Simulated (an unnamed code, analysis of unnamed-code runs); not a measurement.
# Charge state −1 of V_La in La2O3 (P-3m1)

How does the lattice of La2O3 (P-3m1) respond to V_La at charge −1, and which states lie at the filling edge? The model is a cell of 90 host atoms with 1 La taken out.

Calculated with the unnamed code; plane-wave PAW DFT, PBE; relaxation and single points of a defect supercell at fixed charge in a uniform background.

## Step 1: Set-up

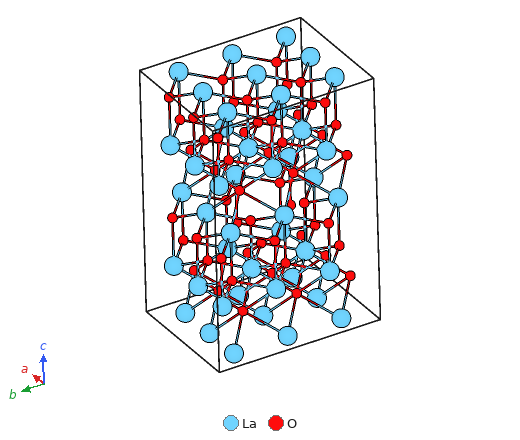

The cell as given, from a free direction (lanthanum blue, oxygen red). Some periodic images of atoms are drawn too.

The cell holds 89 atoms: 35 La and 54 O. Cell: a = 11.822 Å, b = 11.822 Å, c = 12.376 Å, α = 90.0°, β = 90.0°, γ = 120.0°. It derives from La2O3 (space group P-3m1). Nearest the centre at fractional (0.556, 0.444, 0.376): O34 at 2.37 Å, O73 at 2.37 Å, O43 at 2.37 Å, O42 at 2.46 Å, O79 at 2.74 Å, O89 at 2.74 Å, O49 at 2.74 Å, O47 at 3.73 Å. The cell carries charge −1.

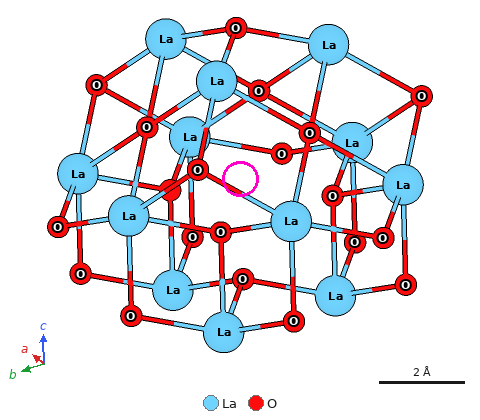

The atoms within 5 Å of the centre. A ring marks the centre wherever it is empty.

As a file:

```xyz
89
Lattice="11.8217 0.0000 0.0000 -5.9109 10.2379 0.0000 0.0000 0.0000 12.3757" Properties=species:S:1:pos:R:3 pbc="T T T"
La    1.9703    1.1375    4.6572
La    0.0000    2.2751    1.5307
O     1.9703    1.1375    2.1948
O     0.0000    2.2751    3.9931
O     0.0000    0.0000    0.0000
La    1.9703    1.1375   10.8450
La    0.0000    2.2751    7.7186
O     1.9703    1.1375    8.3826
O     0.0000    2.2751   10.1810
O     0.0000    0.0000    6.1879
La    0.0000    4.5502    4.6572
La   -1.9703    5.6877    1.5307
O     0.0000    4.5502    2.1948
O    -1.9703    5.6877    3.9931
O    -1.9703    3.4126    0.0000
La    0.0000    4.5502   10.8450
La   -1.9703    5.6877    7.7186
O     0.0000    4.5502    8.3826
O    -1.9703    5.6877   10.1810
O    -1.9703    3.4126    6.1879
La   -1.9703    7.9628    4.6572
La   -3.9406    9.1004    1.5307
O    -1.9703    7.9628    2.1948
O    -3.9406    9.1004    3.9931
O    -3.9406    6.8253    0.0000
La   -1.9703    7.9628   10.8450
La   -3.9406    9.1004    7.7186
O    -1.9703    7.9628    8.3826
O    -3.9406    9.1004   10.1810
O    -3.9406    6.8253    6.1879
La    5.9109    1.1375    4.6572
La    3.9406    2.2751    1.5307
O     5.9109    1.1375    2.1948
O     3.9406    2.2751    3.9931
O     3.9406    0.0000    0.0000
La    5.9109    1.1375   10.8450
La    3.9406    2.2751    7.7186
O     5.9109    1.1375    8.3826
O     3.9406    2.2751   10.1810
O     3.9406    0.0000    6.1879
La    1.9703    5.6877    1.5307
O     3.9406    4.5502    2.1948
O     1.9703    5.6877    3.9931
O     1.9703    3.4126    0.0000
La    3.9406    4.5502   10.8450
La    1.9703    5.6877    7.7186
O     3.9406    4.5502    8.3826
O     1.9703    5.6877   10.1810
O     1.9703    3.4126    6.1879
La    1.9703    7.9628    4.6572
La    0.0000    9.1004    1.5307
O     1.9703    7.9628    2.1948
O     0.0000    9.1004    3.9931
O     0.0000    6.8253    0.0000
La    1.9703    7.9628   10.8450
La    0.0000    9.1004    7.7186
O     1.9703    7.9628    8.3826
O     0.0000    9.1004   10.1810
O     0.0000    6.8253    6.1879
La    9.8514    1.1375    4.6572
La    7.8811    2.2751    1.5307
O     9.8514    1.1375    2.1948
O     7.8811    2.2751    3.9931
O     7.8811    0.0000    0.0000
La    9.8514    1.1375   10.8450
La    7.8811    2.2751    7.7186
O     9.8514    1.1375    8.3826
O     7.8811    2.2751   10.1810
O     7.8811    0.0000    6.1879
La    7.8811    4.5502    4.6572
La    5.9109    5.6877    1.5307
O     7.8811    4.5502    2.1948
O     5.9109    5.6877    3.9931
O     5.9109    3.4126    0.0000
La    7.8811    4.5502   10.8450
La    5.9109    5.6877    7.7186
O     7.8811    4.5502    8.3826
O     5.9109    5.6877   10.1810
O     5.9109    3.4126    6.1879
La    5.9109    7.9628    4.6572
La    3.9406    9.1004    1.5307
O     5.9109    7.9628    2.1948
O     3.9406    9.1004    3.9931
O     3.9406    6.8253    0.0000
La    5.9109    7.9628   10.8450
La    3.9406    9.1004    7.7186
O     5.9109    7.9628    8.3826
O     3.9406    9.1004   10.1810
O     3.9406    6.8253    6.1879
```

The host's dielectric constants go in as inputs: (4.91, 4.91, 4.84) for the electrons alone, (26.30, 26.30, 27.07) with the ions, from a response run on this crystal (DFPT, PBEsol) at that run's own cell.

The cell's shortest repeat is 11.8 Å.

## Step 2: Relaxation, PBE

Random displacements of about 0.05 Å break the site symmetry at the start, so that the relaxation can reach a distorted minimum if there is one. Forces are taken at the zone centre alone. The cell holds 1 electron more than the neutral one, with a uniform background that keeps it neutral on the whole.

qm1.relax_smeared/input.yaml reads:

```yaml
crystal:
  lattice:
    - [3.94057268, -3.0e-08, 0.0]
    - [-1.97028632, 3.41263606, 0.0]
    - [0.0, 0.0, 6.1878595]
  atoms:
    - { symbol: La, position: [0.66666667, 0.33333333, 0.75262921] }
    - { symbol: La, position: [0.33333333, 0.66666667, 0.24737079] }
    - { symbol: O, position: [0.66666667, 0.33333333, 0.35468773] }
    - { symbol: O, position: [0.33333333, 0.66666667, 0.64531227] }
    - { symbol: O, position: [0.0, 0.0, 0.0] }
  supercell: [3, 3, 2]
  defects: [{ vacancy: 40 }]
total_charge: -1
basis:
  ecutwfc: 420
  xc_grid: 2
hamiltonian:
  xc: pbe
  pseudopotentials: { kind: paw, paw: { folder: soft_1 } }
kpoints:
  mp_grid: { grid: [1, 1, 1] }
scf:
  occupations: { method: fermi_dirac, width: 0.01 }
  max_iter: 80
output:
  forces: true
  charged_corrections: { epsilon: [4.91, 4.91, 4.84], static_epsilon: [26.3, 26.3, 27.07] }
relax:
  f_tol: 0.01
  max_steps: 80
  random_displacement: { amplitude: 0.05, seed: 3939 }
checkpoint:
  write: "../qm1.relax_smeared.run"
  compress: false
  write_wavefunctions: true
  write_every: 100000
```

On the command line:

```bash
$ dft run input.yaml --threads 4 --pin off --max-ram 11304MiB --backend cpu --events-out ev --progress --plain --runs-dir out
```

Numbers of over 12 decimals in the logs are rounded to 6 here.

The program printed:

```text
[... repeated set-up lines and file paths are left out, and long positions are rounded to six places ...]
Engine: dft, aarch64-unknown-linux-gnu
Pseudopotentials: kind: paw
Pseudopotential: La, paw, valence charge 11, recommended cutoff 420 eV (normal), soft_1/La.paw
Pseudopotential: O, paw, valence charge 6, recommended cutoff 420 eV (normal), soft_1/O.paw
Functional definition: PBE
  parameter kappa = 0.804
  parameter beta = 0.066725
  exchange = pbe_x(kappa = kappa, mu = beta*pi^2/3)
  correlation = pbe_c(beta = beta)
Crystal: 89 atoms, lattice volume = 1497.829 Å³
Basis set: ecut = 420 eV, 29333 PW (Γ), exchange–correlation on 160×160×180 points (8 copies of the dense FFT grid, shifted against one another)
Bands: 444, of which v1, the nominal top of the filled ones, is band 355 counted from 1 (354 counted from 0)
Symmetry: 1 space group operations
k-points: 1
Non-local potential: La, projectors of the file, l = 0: 3, l = 1: 2, l = 2: 2, l = 3: 3
Non-local potential: O, projectors of the file, l = 0: 2, l = 1: 2, l = 2: 1
PAW form: soft (Blöchl's): semilocal exchange-correlation on the pseudo side does not see the compensation charge
PAW one-centre angular grid: La, 590 points (default); XC on 64 Gauss nodes
PAW one-centre angular grid: O, 110 points (default); XC on 64 Gauss nodes
Initial density: superposition of atomic densities (chi_scale 0.1, normalization cell, long waves kept (reshape's long-wave potential 0.41 eV rms))
Initial wavefunctions: pseudopotential atomic-orbital guess
Functional: x = pbe(κ = 0.804, μ = 0.219515), c = pbe(β = 0.066725)
SCF iter   1: F=—  HF=-249564.195088 eV  |F-HF|=—  |Δ(HF+E_count)|=         —  Δρ=7.60e-2  dr2=1.11e2  ethr=3.10e-3  ⟨swp⟩=5.0  Hψ=1832  notcnv=0  defer=1
preconditioner: auto → Resta (q_TF=auto, 2.409 Å⁻¹)  ε∞=5.7  [insulator: Δε(μ)=0.260 eV  Ē_g=11.254 eV  σ=0.010 eV  W_gap=1.00  n_scr=362 (ndim 8)  ℏωp=24.3 eV  f_vac=0.002  D(μ)=0.00/eV (n_scr^D=0)  ε∞_Penn≈5.7]
SCF iter   2: F=—  HF=-249553.300746 eV  |F-HF|=—  |Δ(HF+E_count)|=    1.09e1  Δρ=3.91e-2  dr2=2.98e1  ethr=3.10e-3  ⟨swp⟩=5.0  Hψ=855  notcnv=0  defer=79
SCF iter   3: F=—  HF=-249551.540380 eV  |F-HF|=—  |Δ(HF+E_count)|=    1.76e0  Δρ=2.80e-2  dr2=1.72e1  ethr=3.10e-3  ⟨swp⟩=5.0  Hψ=804  notcnv=0  defer=79
SCF iter   4: F=—  HF=-249552.613592 eV  |F-HF|=—  |Δ(HF+E_count)|=    1.07e0  Δρ=3.21e-2  dr2=2.00e1  ethr=2.43e-3  ⟨swp⟩=6.0  Hψ=671  notcnv=0  defer=79
SCF iter   5: F=—  HF=-249551.383026 eV  |F-HF|=—  |Δ(HF+E_count)|=    1.23e0  Δρ=2.28e-2  dr2=9.26e0  ethr=2.43e-3  ⟨swp⟩=5.0  Hψ=577  notcnv=0  defer=79
SCF iter   6: F=—  HF=-249550.793549 eV  |F-HF|=—  |Δ(HF+E_count)|=   5.89e-1  Δρ=1.31e-2  dr2=2.81e0  ethr=1.30e-3  ⟨swp⟩=3.0  Hψ=390  notcnv=0  defer=79
SCF iter   7: F=—  HF=-249550.706114 eV  |F-HF|=—  |Δ(HF+E_count)|=   8.74e-2  Δρ=8.79e-3  dr2=1.31e0  ethr=3.95e-4  ⟨swp⟩=5.0  Hψ=533  notcnv=0  defer=80
SCF iter   8: F=—  HF=-249551.006767 eV  |F-HF|=—  |Δ(HF+E_count)|=   3.01e-1  Δρ=1.75e-2  dr2=6.30e0  ethr=1.84e-4  ⟨swp⟩=7.0  Hψ=475  notcnv=0  defer=80  recentre
SCF iter   9: F=—  HF=-249550.794285 eV  |F-HF|=—  |Δ(HF+E_count)|=   2.12e-1  Δρ=8.80e-3  dr2=1.66e0  ethr=1.84e-4  ⟨swp⟩=4.0  Hψ=542  notcnv=0  defer=79
SCF iter  10: F=—  HF=-249550.783844 eV  |F-HF|=—  |Δ(HF+E_count)|=   1.04e-2  Δρ=7.76e-3  dr2=1.14e0  ethr=1.84e-4  ⟨swp⟩=1.0  Hψ=365  notcnv=0  defer=79
SCF iter  11: F=—  HF=-249550.778362 eV  |F-HF|=—  |Δ(HF+E_count)|=   5.48e-3  Δρ=4.97e-3  dr2=5.02e-1  ethr=1.61e-4  ⟨swp⟩=2.0  Hψ=367  notcnv=0  defer=79
SCF iter  12: F=—  HF=-249550.779611 eV  |F-HF|=—  |Δ(HF+E_count)|=   1.25e-3  Δρ=3.78e-3  dr2=3.07e-1  ethr=7.07e-5  ⟨swp⟩=2.0  Hψ=367  notcnv=0  defer=79
SCF iter  13: F=—  HF=-249550.779975 eV  |F-HF|=—  |Δ(HF+E_count)|=   3.64e-4  Δρ=3.45e-3  dr2=2.29e-1  ethr=4.33e-5  ⟨swp⟩=1.0  Hψ=365  notcnv=0  defer=79
SCF iter  14: F=—  HF=-249550.783211 eV  |F-HF|=—  |Δ(HF+E_count)|=   3.24e-3  Δρ=4.13e-3  dr2=3.27e-1  ethr=3.23e-5  ⟨swp⟩=5.0  Hψ=373  notcnv=0  defer=79
SCF iter  15: F=—  HF=-249550.780947 eV  |F-HF|=—  |Δ(HF+E_count)|=   2.26e-3  Δρ=2.92e-3  dr2=1.67e-1  ethr=3.23e-5  ⟨swp⟩=1.0  Hψ=365  notcnv=0  defer=79
SCF iter  16: F=—  HF=-249550.779070 eV  |F-HF|=—  |Δ(HF+E_count)|=   1.88e-3  Δρ=9.12e-4  dr2=1.52e-2  ethr=2.35e-5  ⟨swp⟩=1.0  Hψ=365  notcnv=0  defer=79
SCF iter  17: F=—  HF=-249550.779117 eV  |F-HF|=—  |Δ(HF+E_count)|=   4.66e-5  Δρ=1.40e-4  dr2=2.75e-4  ethr=2.14e-6  ⟨swp⟩=1.0  Hψ=365  notcnv=0  defer=79
SCF iter  18: F=—  HF=-249550.779794 eV  |F-HF|=—  |Δ(HF+E_count)|=   6.77e-4  Δρ=1.62e-4  dr2=4.18e-4  ethr=3.88e-8  ⟨swp⟩=2.0  Hψ=633  notcnv=0  defer=79
SCF iter  19: F=—  HF=-249550.779796 eV  |F-HF|=—  |Δ(HF+E_count)|=   1.65e-6  Δρ=1.52e-4  dr2=3.96e-4  ethr=3.88e-8  ⟨swp⟩=1.0  Hψ=365  notcnv=0  defer=79
SCF iter  20: F=—  HF=-249550.779791 eV  |F-HF|=—  |Δ(HF+E_count)|=   4.94e-6  Δρ=4.09e-5  dr2=3.77e-5  ethr=3.88e-8  ⟨swp⟩=1.0  Hψ=365  notcnv=0  defer=79
SCF iter  21: F=—  HF=-249550.779791 eV  |F-HF|=—  |Δ(HF+E_count)|=   1.80e-7  Δρ=1.94e-5  dr2=6.81e-6  ethr=5.31e-9  ⟨swp⟩=1.0  Hψ=365  notcnv=0  defer=79
SCF iter  22: F=—  HF=-249550.779791 eV  |F-HF|=—  |Δ(HF+E_count)|=   2.53e-8  Δρ=2.00e-5  dr2=8.88e-6  ethr=9.59e-10  ⟨swp⟩=1.0  Hψ=365  notcnv=0  defer=79
SCF iter  23: F=-249550.779789 eV  HF=-249550.779790 eV  |F-HF|=1.11e-6  |Δ(HF+E_count)|=   1.27e-7  Δρ=7.14e-6  dr2=1.22e-6  ethr=3.52e-10  ⟨swp⟩=3.0  Hψ=1180  notcnv=0
SCF 1 converged in 23 iterations: F = -249550.779789 eV  dr2 = 1.22e-6
  greatest PAW one-centre occupation: 0.971 electrons in one spin orbital (limit 2), on the La atom at site 45 (counted from 0), in its partial waves of l = 0
relax step   1: F+E_penalty+E_count = -249550.77978936 eV  Δ(F+E_penalty+E_count) = +0.000e0 eV  max|allowed force component| = 1.484e0 eV/Å  Δτ_max = 0.0000 Å  (23 SCF iters, dr2 threshold 2.50e-6 eV, accepted)
[... the SCF cycles and remarks between the steps are left out from here to the last step ...]
relax step   2: F+E_penalty+E_count = -249552.67034815 eV  Δ(F+E_penalty+E_count) = -1.891e0 eV  max|allowed force component| = 6.495e-1 eV/Å  Δτ_max = 0.1962 Å  (16 SCF iters, dr2 threshold 1.00e-4 eV, accepted)
relax step   3: F+E_penalty+E_count = -249553.23864216 eV  Δ(F+E_penalty+E_count) = -5.683e-1 eV  max|allowed force component| = 4.047e-1 eV/Å  Δτ_max = 0.2000 Å  (16 SCF iters, dr2 threshold 2.64e-5 eV, accepted)
relax step   4: F+E_penalty+E_count = -249553.37123173 eV  Δ(F+E_penalty+E_count) = -1.326e-1 eV  max|allowed force component| = 2.149e-1 eV/Å  Δτ_max = 0.2000 Å  (13 SCF iters, dr2 threshold 3.14e-5 eV, accepted)
relax step   5: F+E_penalty+E_count = -249553.43876914 eV  Δ(F+E_penalty+E_count) = -6.754e-2 eV  max|allowed force component| = 1.406e-1 eV/Å  Δτ_max = 0.2000 Å  (12 SCF iters, dr2 threshold 1.30e-5 eV, accepted)
relax step   6: F+E_penalty+E_count = -249553.47651978 eV  Δ(F+E_penalty+E_count) = -3.775e-2 eV  max|allowed force component| = 6.011e-2 eV/Å  Δτ_max = 0.1953 Å  (12 SCF iters, dr2 threshold 5.57e-6 eV, accepted)
relax step   7: F+E_penalty+E_count = -249553.48647751 eV  Δ(F+E_penalty+E_count) = -9.958e-3 eV  max|allowed force component| = 7.380e-2 eV/Å  Δτ_max = 0.0785 Å  (14 SCF iters, dr2 threshold 6.61e-7 eV, accepted)
relax step   8: F+E_penalty+E_count = -249553.49010599 eV  Δ(F+E_penalty+E_count) = -3.628e-3 eV  max|allowed force component| = 1.877e-2 eV/Å  Δτ_max = 0.0283 Å  (12 SCF iters, dr2 threshold 9.96e-7 eV, accepted)
SCF iter   1: F=—  HF=-249553.489791 eV  |F-HF|=—  |Δ(HF+E_count)|=         —  Δρ=4.23e-4  dr2=4.45e-3  ethr=2.13e-6  ⟨swp⟩=5.0  Hψ=1023  notcnv=0  defer=80
SCF iter   2: F=—  HF=-249553.489609 eV  |F-HF|=—  |Δ(HF+E_count)|=   1.82e-4  Δρ=2.22e-4  dr2=1.47e-3  ethr=6.27e-7  ⟨swp⟩=1.0  Hψ=511  notcnv=0  defer=80
SCF iter   3: F=—  HF=-249553.489551 eV  |F-HF|=—  |Δ(HF+E_count)|=   5.80e-5  Δρ=1.70e-4  dr2=1.19e-3  ethr=2.07e-7  ⟨swp⟩=2.0  Hψ=660  notcnv=0  defer=80
SCF iter   4: F=—  HF=-249553.489473 eV  |F-HF|=—  |Δ(HF+E_count)|=   7.84e-5  Δρ=9.28e-5  dr2=3.24e-4  ethr=1.67e-7  ⟨swp⟩=1.0  Hψ=364  notcnv=0  defer=80
SCF iter   5: F=—  HF=-249553.489450 eV  |F-HF|=—  |Δ(HF+E_count)|=   2.26e-5  Δρ=5.90e-5  dr2=1.19e-4  ethr=4.56e-8  ⟨swp⟩=1.0  Hψ=364  notcnv=0  defer=80
SCF iter   6: F=—  HF=-249553.489450 eV  |F-HF|=—  |Δ(HF+E_count)|=   2.24e-7  Δρ=4.59e-5  dr2=5.93e-5  ethr=1.68e-8  ⟨swp⟩=1.0  Hψ=364  notcnv=0  defer=80
SCF iter   7: F=—  HF=-249553.490481 eV  |F-HF|=—  |Δ(HF+E_count)|=   1.03e-3  Δρ=3.12e-5  dr2=2.63e-5  ethr=8.35e-9  ⟨swp⟩=2.0  Hψ=598  notcnv=0  defer=80
SCF iter   8: F=—  HF=-249553.490479 eV  |F-HF|=—  |Δ(HF+E_count)|=   1.96e-6  Δρ=1.74e-5  dr2=7.77e-6  ethr=3.70e-9  ⟨swp⟩=2.0  Hψ=390  notcnv=0  defer=80
SCF iter   9: F=—  HF=-249553.490479 eV  |F-HF|=—  |Δ(HF+E_count)|=   5.76e-7  Δρ=1.09e-5  dr2=3.13e-6  ethr=1.09e-9  ⟨swp⟩=3.0  Hψ=631  notcnv=0  defer=80
SCF iter  10: F=—  HF=-249553.490479 eV  |F-HF|=—  |Δ(HF+E_count)|=   1.55e-7  Δρ=7.85e-6  dr2=1.78e-6  ethr=4.41e-10  ⟨swp⟩=1.0  Hψ=364  notcnv=0  defer=80
SCF iter  11: F=—  HF=-249553.490478 eV  |F-HF|=—  |Δ(HF+E_count)|=   1.74e-7  Δρ=5.13e-6  dr2=7.28e-7  ethr=2.50e-10  ⟨swp⟩=2.0  Hψ=365  notcnv=0  defer=80
SCF iter  12: F=—  HF=-249553.490478 eV  |F-HF|=—  |Δ(HF+E_count)|=   7.63e-8  Δρ=2.57e-6  dr2=1.81e-7  ethr=1.03e-10  ⟨swp⟩=2.0  Hψ=506  notcnv=0  defer=80
SCF iter  13: F=-249553.490478 eV  HF=-249553.490478 eV  |F-HF|=4.80e-8  |Δ(HF+E_count)|=   1.84e-8  Δρ=1.34e-6  dr2=5.35e-8  ethr=1.41e-11  ⟨swp⟩=4.0  Hψ=1198  notcnv=0
SCF 9 converged in 13 iterations: F = -249553.490478 eV  dr2 = 5.35e-8
relax step   9: F+E_penalty+E_count = -249553.49047821 eV  Δ(F+E_penalty+E_count) = -3.722e-4 eV  max|allowed force component| = 7.716e-3 eV/Å  Δτ_max = 0.0053 Å  (13 SCF iters, accepted)
NSCF: frozen V_eff on 1 k-points
the band table was solved once a step of the walk had ended and its energy, with any forces and stress, was formed, with the checks that follow a solve (2412 applications of the Hamiltonian). They found nothing against the state; [...]
SCF converged after 13 iterations
Free energy (F): -249553.490478 eV
Harris-Foulkes:  -249553.490478 eV  (|F-HF|=4.80e-8)
Internal energy: -249553.455447 eV  (E = F + TS)
E sigma→0 (E₀):  -249553.472963 eV
Entropy (-TS):   -0.035031 eV (-0.394 meV/atom)
Fermi energy:    9.034833 eV
--- Per-component energies (eV) ---
  E_band       = -550.948663
  E_kinetic    = 15669.626228
  E_local      = -28817.669126  (includes V_loc(G=0)·N_el)
  E_nonlocal   = 5879.143310
  E_hartree    = 10849.916903
  E_xc         = -8934.065695
  E_vxc        = -10094.347515  (∫ρ·V_xc dr)
  E_paw        = -198361.747981  (= ΣΔE_a)
  E_vpaw       = -4887.576844  (= ΣTr[D̂ρ^β])
  E_aug_tail   = 0.040741  (compensation charges beyond the density's cutoff)
  E_ewald      = -45838.699828
  E_smearing   = -0.035031  (= −TS)
  E_closure    = 0.000000  (closes the sum)
  E_deformation_potential = -19.718287  (in the stress; not in F)
  Σ components = -249553.490478   (vs F -249553.490478, Δ=0.00e0)
--- Forces (eV/Å), atoms counted from 1 ---
  atom   1  La     0.00121560    -0.00166583    -0.00145175
  atom   2  La    -0.00192967    -0.00106249     0.00200124
  [... 31 atoms left out ...]
  atom  34  O     -0.00022983    -0.00214700    -0.00056432
  [... 2 atoms left out ...]
  atom  37  La    -0.00009543    -0.00476976    -0.00314863
  [... 4 atoms left out ...]
  atom  42  O     -0.00027994    -0.00009494    -0.00413863
  atom  43  O     -0.00183228     0.00095407    -0.00049668
  [... 3 atoms left out ...]
  atom  47  O     -0.00020490     0.00017558     0.00364893
  [... 1 atom left out ...]
  atom  49  O      0.00184549     0.00108862     0.00097823
  [... 23 atoms left out ...]
  atom  73  O      0.00206911     0.00104062    -0.00085842
  [... 2 atoms left out ...]
  atom  76  La     0.00413071     0.00245788    -0.00313713
  [... 2 atoms left out ...]
  atom  79  O     -0.00181117     0.00112798     0.00125210
  [... 9 atoms left out ...]
  atom  89  O      0.00019218    -0.00268005     0.00062854
  max |Σ_I F_I| component: 3.88e-5 eV/Å
--- Charged-cell corrections in eV (Makov–Payne, q = -1.000 e, ε = [26.300, 26.300, 27.070]) ---
  F (periodic)     = -249553.490478  (uncorrected; the corrections below are reported, never added to it)
  E_corr1          = +0.067539  (monopole, q²α_M/2ε̄L, of the cell on which ε is isotropic)
  F Makov-Payne    = -249553.422939  (F + E_corr1; no measured alignment; for a localised charge, not one spread in a band: unchecked)
  no potential alignment in this run, which stands beside a crystal: run the host's input off dft write-host-input, and read the two finished runs by dft place-levels (neither reads a slab, a wire or a sheet, whose cell leaves a vacuum)
--- Band table (eV) ---
  k-point 0: bands = ["-20.8341", "-20.7792", "-20.7279", "-20.7278", [... 436 left out ...] "14.2171", "14.2279", "14.2290", "14.2372"]
--- Relaxed structure (9 steps of the walk, 9 accepted, 0 SCFs on fresh bases) ---
  F+E_penalty+E_count = -249553.49047821 eV   max|allowed force component| = 7.716e-3 eV/Å
  atoms:
    - { symbol: La, position: [0.226189, 0.114921, 0.376454] }
    - { symbol: La, position: [0.109070, 0.221106, 0.121675] }
    [... 31 atoms left out ...]
    - { symbol: O, position: [0.437920, 0.208793, 0.316056] }
    [... 2 atoms left out ...]
    - { symbol: La, position: [0.445953, 0.224863, 0.622118] }
    [... 4 atoms left out ...]
    - { symbol: O, position: [0.555751, 0.444448, 0.101542] }
    - { symbol: O, position: [0.437914, 0.562274, 0.316064] }
    [... 3 atoms left out ...]
    - { symbol: O, position: [0.555747, 0.444440, 0.674475] }
    [... 1 atom left out ...]
    - { symbol: O, position: [0.306311, 0.319729, 0.511790] }
    [... 23 atoms left out ...]
    - { symbol: O, position: [0.791405, 0.562283, 0.316067] }
    [... 2 atoms left out ...]
    - { symbol: La, position: [0.775322, 0.554227, 0.622117] }
    [... 2 atoms left out ...]
    - { symbol: O, position: [0.680465, 0.319722, 0.511782] }
    [... 9 atoms left out ...]
    - { symbol: O, position: [0.680458, 0.693890, 0.511792] }
```

Run time: 4.1 min. Hardware: 4 threads of Arm Neoverse V1, shared host; peak memory 2.4 GiB.

(Continued in part 2 of 2.)

[Logs are printed without paths, hosts, clocks, repeated set-up lines and the standing remarks that a program may print on its own settings, such as how far it seeks lower states.]

[Hosts, paths, dates, database ids (printed as entryN), source tags and the programs' standing remarks are cut or masked in the printed files.]

[A defect's name tells the site on which it was built; relaxed atoms can leave that site.]

[For some hosts the program warned that the k-mesh of the response run may be too coarse for force constants and the static dielectric constant; such warnings are not shown here.]
